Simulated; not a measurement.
Single-point calculation of NbAs2

The run: single-point calculation of NbAs2 (C2/m, 6 atoms in the cell). Method and program: DFT PBEsol, scalar-relativistic, plane waves, PAW, no spin polarisation.

The structure derives from an entry of the Crystallography Open Database. It belongs to a series of runs on one base structure; here: bands on a fine mesh, Fermi surface. Figures and captions count atoms from 1; the log counts them from 0 in places.

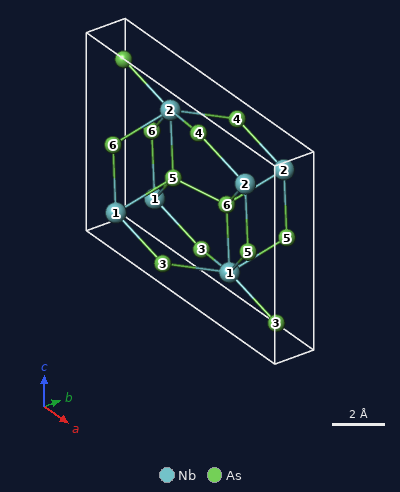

Figure 1. The structure (ball-and-stick view of the cell 2 times as large as that of the calculation, set on its symmetry axes, seen slightly off an axis; atoms are numbered from 1 in the order of the input).

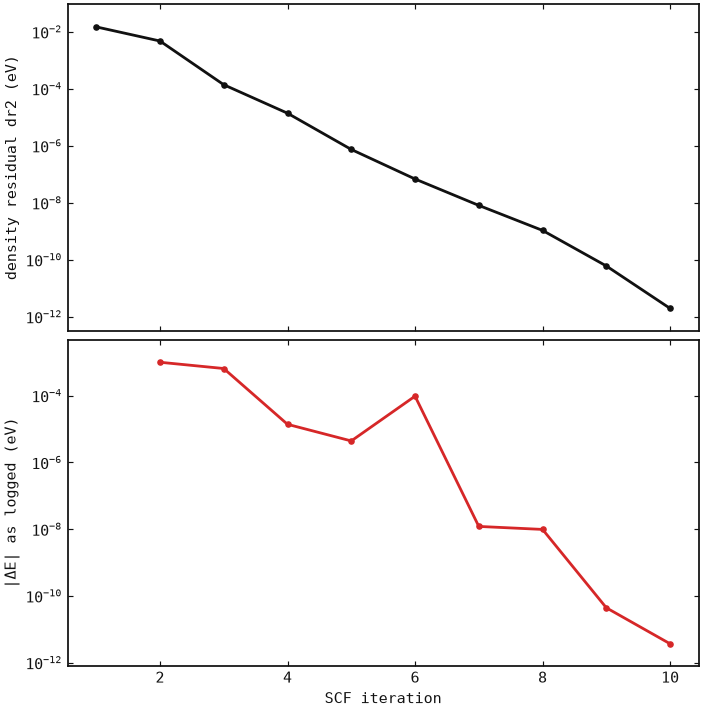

Figure 2. Convergence of the self-consistent field: density residual dr2 and size of the energy change against the SCF iteration. The residual falls at every step.

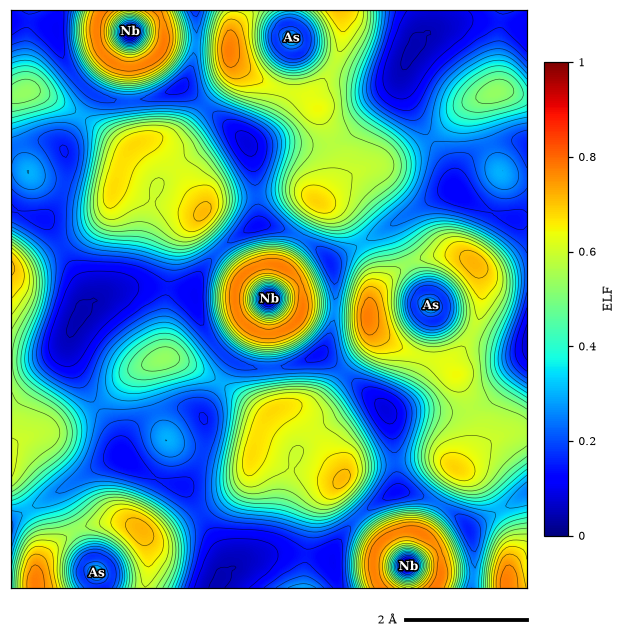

Figure 3. ELF on the (11̄0) plane of the conventional cell. Nb–As (2.67 Å): the ELF is about 0.50 at the midpoint (no shared pair; the contact is polar). The strong features right at Nb lie inside the PAW spheres (semicore, d or f shells) and say nothing about bonding. The fields are those of the smooth PAW valence density.

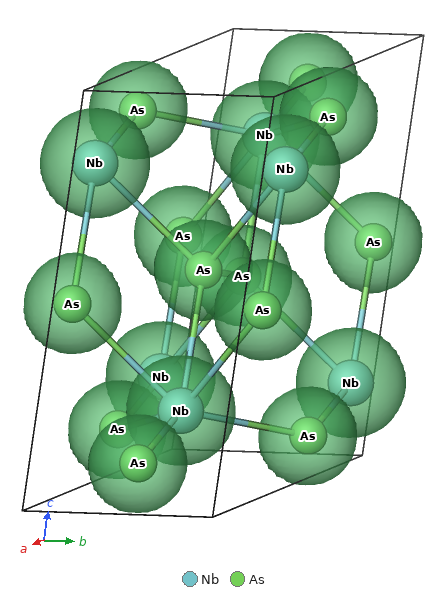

Figure 4. Isosurface of the valence pseudo-density at 0.8 e/Å³ (green), seen slightly off an axis. Sticks mark near contacts. The outline is the cell set on symmetry axes. At this value the density breaks into separate islands; it holds about 70 % of the electrons treated as valence (semicore included). It is pinched off along the As–As (2.47 Å), Nb–As (2.66 Å) and Nb–As (2.73 Å) contacts. On the grid the lowest density along these lines, outside the cores, is 0.53 e/Å³ (As–As, 2.47 Å), 0.4 e/Å³ (Nb–As, 2.66 Å) and 0.35 e/Å³ (Nb–As, 2.73 Å).

The input and output of the run follow.

The input
```yaml
crystal:
  lattice:
    - [4.6841179976, -1.6934551634, -0.0025588121]
    - [4.6841179976, 1.6934551634, -0.0025588121]
    - [-3.8347375825, 0.0, 6.8134170828]
  atoms:
    - { symbol: Nb, position: [0.1567386943, 0.1567386943, 0.1956741566] }
    - { symbol: Nb, position: [0.8432613057, 0.8432613057, 0.8043258434] }
    - { symbol: As, position: [0.4051385404, 0.4051385404, 0.1069339793] }
    - { symbol: As, position: [0.5948614596, 0.5948614596, 0.8930660207] }
    - { symbol: As, position: [0.8584011887, 0.8584011887, 0.471625103] }
    - { symbol: As, position: [0.1415988113, 0.1415988113, 0.528374897] }
basis:
  ecutwfc: 420
  ecutrho_ratio: 4
kpoints:
  mp_grid: { grid: [10, 10, 4] }
hamiltonian:
  xc: pbesol
scf:
  occupations: { method: gaussian, width: 0.05 }
output:
  forces: true
  stress: true
  eigenvalues: true
  eigenstates:
    nscf_kmesh: { grid: [14, 14, 8] }
    de_dk: true
    e_range: [-2.5, 2.5]
  write_density: true
  write_potential: true
  elf: true
  volumetric_format: npy
```

Launched with:
```bash
dft run input.yaml --threads 8 --pin off --max-ram 15360MiB --backend cpu --events-out ev --progress --plain --runs-dir out
```

The program's output
```
Engine: dft, aarch64-unknown-linux-gnu
Pseudopotentials: kind: paw
Pseudopotential: Nb, paw, valence charge 13, recommended cutoff 420 eV (normal), Nb.paw
Pseudopotential: As, paw, valence charge 15, recommended cutoff 420 eV (normal), As.paw
Functional definition: PBEsol
  exchange = pbesol_x
  correlation = pbesol_c
Crystal: 6 atoms, lattice volume = 108.060 Å³
Basis set: ecut = 420 eV, 2127 PW (Γ), exchange–correlation on 72×72×108 points (8 copies of the dense FFT grid, shifted against one another)
Bands: 52, of which v1, the nominal top of the filled ones, is band 43 counted from 1 (42 counted from 0)
Symmetry: 4 space group operations
Space group: C2/m (ITA 12), of the structure as read, at distance tolerance 4.8e-5 Å
k-points: 117 of 400
Non-local potential: Nb, projectors of the file, l = 0: 3, l = 1: 2, l = 2: 2, l = 3: 1
Non-local potential: As, projectors of the file, l = 0: 2, l = 1: 2, l = 2: 3, l = 3: 1
PAW form: soft (Blöchl's): semilocal exchange-correlation on the pseudo side does not see the compensation charge
PAW frozen core: Nb, regenerated for the run's functional, and the local potential with it (the file was generated under x = pbe(κ = 0.804, μ = 0.2195149727645171), c = pbe(β = 0.06672455060314922))
PAW frozen core: As, regenerated for the run's functional, and the local potential with it (the file was generated under x = pbe(κ = 0.804, μ = 0.2195149727645171), c = pbe(β = 0.06672455060314922))
PAW one-centre angular grid: Nb, 590 points (default); XC on 64 Gauss nodes
PAW one-centre angular grid: As, 590 points (default); XC on 64 Gauss nodes
Initial density: superposition of atomic densities (neutral atoms: chi_scale 0, normalization atom), corrected by the library's trained network
Initial wavefunctions: pseudopotential atomic-orbital guess
Functional: x = pbesol(κ = 0.804, μ = 0.12345679012345678), c = pbesol(β = 0.046)
SCF iter   1: F=—  HF=-28246.541167 eV  |F-HF|=—  |Δ(HF+E_count)|=         —  Δρ=5.16e-3  dr2=1.48e-2  ethr=1.77e-3  ⟨swp⟩=6.2  Hψ=22482  notcnv=0  defer=6
preconditioner: auto → Resta (q_TF=auto, 2.626 Å⁻¹)  ε∞=7.4  [insulator: Δε(μ)=0.081 eV  Ē_g=7.715 eV  σ=0.050 eV  W_gap=0.66  n_scr=30 (ndim 8)  ℏωp=19.6 eV  f_vac=0.000  D(μ)=0.65/eV (n_scr^D=2)  ε∞_Penn≈7.4]
SCF iter   2: F=—  HF=-28246.540167 eV  |F-HF|=—  |Δ(HF+E_count)|=   1.00e-3  Δρ=2.92e-3  dr2=4.72e-3  ethr=1.72e-5  ⟨swp⟩=2.0  Hψ=11843  notcnv=0  defer=92
SCF iter   3: F=—  HF=-28246.540816 eV  |F-HF|=—  |Δ(HF+E_count)|=   6.49e-4  Δρ=4.37e-4  dr2=1.38e-4  ethr=5.49e-6  ⟨swp⟩=2.0  Hψ=6966  notcnv=0  defer=92
SCF iter   4: F=—  HF=-28246.540802 eV  |F-HF|=—  |Δ(HF+E_count)|=   1.38e-5  Δρ=1.25e-4  dr2=1.38e-5  ethr=1.60e-7  ⟨swp⟩=2.0  Hψ=10537  notcnv=0  defer=92
SCF iter   5: F=—  HF=-28246.540806 eV  |F-HF|=—  |Δ(HF+E_count)|=   4.38e-6  Δρ=2.47e-5  dr2=7.37e-7  ethr=1.61e-8  ⟨swp⟩=2.0  Hψ=10537  notcnv=0  defer=92
SCF iter   6: F=—  HF=-28246.540903 eV  |F-HF|=—  |Δ(HF+E_count)|=   9.63e-5  Δρ=6.89e-6  dr2=6.77e-8  ethr=8.57e-10  ⟨swp⟩=2.0  Hψ=10537  notcnv=0  defer=92
SCF iter   7: F=—  HF=-28246.540903 eV  |F-HF|=—  |Δ(HF+E_count)|=   1.20e-8  Δρ=2.37e-6  dr2=8.01e-9  ethr=7.87e-11  ⟨swp⟩=2.0  Hψ=10539  notcnv=0  defer=92
SCF iter   8: F=—  HF=-28246.540903 eV  |F-HF|=—  |Δ(HF+E_count)|=   9.76e-9  Δρ=9.46e-7  dr2=1.06e-9  ethr=9.31e-12  ⟨swp⟩=2.0  Hψ=9368  notcnv=0  defer=92
SCF iter   9: F=—  HF=-28246.540903 eV  |F-HF|=—  |Δ(HF+E_count)|=  4.37e-11  Δρ=2.11e-7  dr2=5.99e-11  ethr=1.23e-12  ⟨swp⟩=2.0  Hψ=9336  notcnv=0  defer=92
SCF iter  10: F=-28246.540903 eV  HF=-28246.540903 eV  |F-HF|=3.64e-12  |Δ(HF+E_count)|=  3.64e-12  Δρ=4.07e-8  dr2=1.94e-12  ethr=1.00e-12  ⟨swp⟩=9.1  Hψ=27204  notcnv=0
SCF 1 converged in 10 iterations: F = -28246.540903 eV  dr2 = 1.94e-12
  greatest PAW one-centre occupation: 0.999 electrons in one spin orbital (limit 2), on the As atom at site 5 (counted from 0), in its partial waves of l = 2
NSCF: frozen V_eff on 429 k-points
SCF converged after 10 iterations
Free energy (F): -28246.540903 eV
Harris-Foulkes:  -28246.540903 eV  (|F-HF|=3.64e-12)
Internal energy: -28246.540081 eV  (E = F + TS)
E sigma→0 (E₀):  -28246.540492 eV
Entropy (-TS):   -0.000822 eV (-0.137 meV/atom)
Fermi energy:    14.520061 eV
--- Per-component energies (eV) ---
  E_band       = -909.121282
  E_kinetic    = 1205.229930
  E_local      = -7383.358837  (includes V_loc(G=0)·N_el)
  E_nonlocal   = -2429.387971
  E_hartree    = 3870.145616
  E_xc         = -666.589030
  E_vxc        = -745.981908  (∫ρ·V_xc dr)
  E_paw        = -13209.254644  (= ΣΔE_a)
  E_vpaw       = 704.086211  (= ΣTr[D̂ρ^β])
  E_aug_tail   = 0.000044  (compensation charges beyond the density's cutoff)
  E_ewald      = -9637.568321
  E_core_change = 4.243133  (= ΣΔE_core)
  E_smearing   = -0.000822  (= −TS)
  E_closure    = 0.000000  (closes the sum)
  Σ components = -28246.540903   (vs F -28246.540903, Δ=0.00e0)
--- Forces (eV/Å), atoms counted from 1 ---
  atom   1  Nb    -0.00527677     0.00000000    -0.01161206
  atom   2  Nb     0.00527677     0.00000000     0.01161206
  atom   3  As    -0.00697787     0.00000000     0.00375612
  atom   4  As     0.00697787     0.00000000    -0.00375612
  atom   5  As     0.01338428     0.00000000     0.00095220
  atom   6  As    -0.01338428     0.00000000    -0.00095220
  max |Σ_I F_I| component: 1.63e-18 eV/Å
--- Stress (GPa, compression-positive) ---
       -2.131985       0.000000       0.033724
        0.000000      -2.270207       0.000000
        0.033724       0.000000      -2.217782
  P = ⅓ Tr σ = -2.2067 GPa (-22.067 kbar)
--- Band table (eV; the first three rows and the last of 117) ---
  k-point 0: bands = ["-40.3457", "-40.3163", "-21.1297", "-21.0746", "-21.0727", "-21.0560", "-21.0263", "-20.9949", "-20.9807", "-20.9801", "-20.9735", "-20.9502", "-20.8295", "-20.8173", "-20.8135", "-20.8116", "-20.7966", "-20.7876", "-20.7870", "-20.7860", "-20.7799", "-20.7653", "-16.6332", "-16.5093", "-16.4785", "-16.3885", "-16.3586", "-16.3004", "0.7131", "2.6049", "4.3620", "5.9619", "8.5685", "9.3973", "9.8607", "11.8570", "12.5792", "12.5991", "12.7245", "12.7487", "13.4015", "13.6366", "14.2313", "15.3079", "15.6975", "16.5131", "17.3373", "17.4599", "18.0520", "18.1578", "19.1800", "19.5817"]
  k-point 1: bands = ["-40.3456", "-40.3165", "-21.1297", "-21.0746", "-21.0728", "-21.0560", "-21.0264", "-20.9949", "-20.9807", "-20.9801", "-20.9735", "-20.9502", "-20.8294", "-20.8173", "-20.8135", "-20.8116", "-20.7966", "-20.7876", "-20.7870", "-20.7859", "-20.7799", "-20.7654", "-16.6241", "-16.5143", "-16.4769", "-16.3898", "-16.3573", "-16.3064", "0.8744", "2.2376", "4.5268", "5.9711", "8.7531", "9.6669", "9.8568", "11.8021", "11.9788", "12.4464", "12.7611", "12.9176", "13.6237", "13.6844", "13.8094", "15.3836", "16.0010", "16.1841", "17.2134", "17.2797", "18.0641", "18.2354", "19.2175", "19.3865"]
  k-point 2: bands = ["-40.3454", "-40.3167", "-21.1297", "-21.0746", "-21.0728", "-21.0561", "-21.0264", "-20.9949", "-20.9807", "-20.9801", "-20.9735", "-20.9502", "-20.8293", "-20.8173", "-20.8135", "-20.8116", "-20.7966", "-20.7876", "-20.7871", "-20.7859", "-20.7799", "-20.7654", "-16.6139", "-16.5202", "-16.4754", "-16.3910", "-16.3561", "-16.3126", "1.1445", "1.8032", "4.6453", "5.9763", "9.1133", "9.5502", "10.2879", "11.0276", "12.4206", "12.4369", "12.4773", "12.7928", "13.1540", "13.9188", "14.3028", "14.6086", "16.5560", "16.6353", "16.6612", "17.2151", "17.7609", "18.2138", "19.1469", "19.2979"]
  k-point 116: bands = ["-40.3453", "-40.3164", "-21.1390", "-21.1106", "-21.0446", "-21.0357", "-21.0153", "-21.0099", "-20.9846", "-20.9768", "-20.9620", "-20.9593", "-20.8264", "-20.8190", "-20.8145", "-20.8114", "-20.7960", "-20.7904", "-20.7885", "-20.7869", "-20.7753", "-20.7651", "-16.6310", "-16.5336", "-16.4727", "-16.3922", "-16.3589", "-16.3018", "2.3308", "2.3885", "3.5718", "3.8064", "8.8552", "9.0321", "12.0437", "12.6542", "12.6727", "12.6764", "12.7798", "13.5216", "13.7557", "13.7771", "14.5980", "15.0556", "15.6574", "15.8573", "16.5100", "17.4380", "17.4595", "17.6546", "18.3052", "18.8522"]
--- Fermi surface from the table of eigenstates, both spin states counted (twice the sheets' area in a run without spin) ---
  How far the three rows differ hints at the mesh's error and does not bound it.
  reading                E - E_F (eV)   area (Å⁻²)  resistivity times mean free path along x, y, z (Ω·m²), under one mean free path over the surface
  by tetrahedra               -0.0450        1.893  1.5028e-14  1.3652e-14  2.2112e-14
  by the states' slopes       -0.0290        3.801  9.5984e-15  8.0375e-15  6.9545e-15
  on every second point  not read: on its mesh, or on one of the eight of every second point, the electrons fill whole bands (an insulator's do; a metal wants a denser output.eigenstates.nscf_kmesh)
```

Key numbers

```tsv
quantity	value
outcome	converged
space group (tolerance 0.01 Å)	C2/m (12)
electrons treated	86
free energy	−28246.5409 eV
Fermi energy	14.520 eV
gap on the k-point mesh	none (metallic)
pressure	−2.21 GPa
largest force (length of the vector)	0.013 eV/Å
hardware	8 threads of Arm Neoverse V1, 24 GiB of memory available, shared host
wall time	19 s (CPU time 2.5 min)
peak memory	1.6 GiB
```
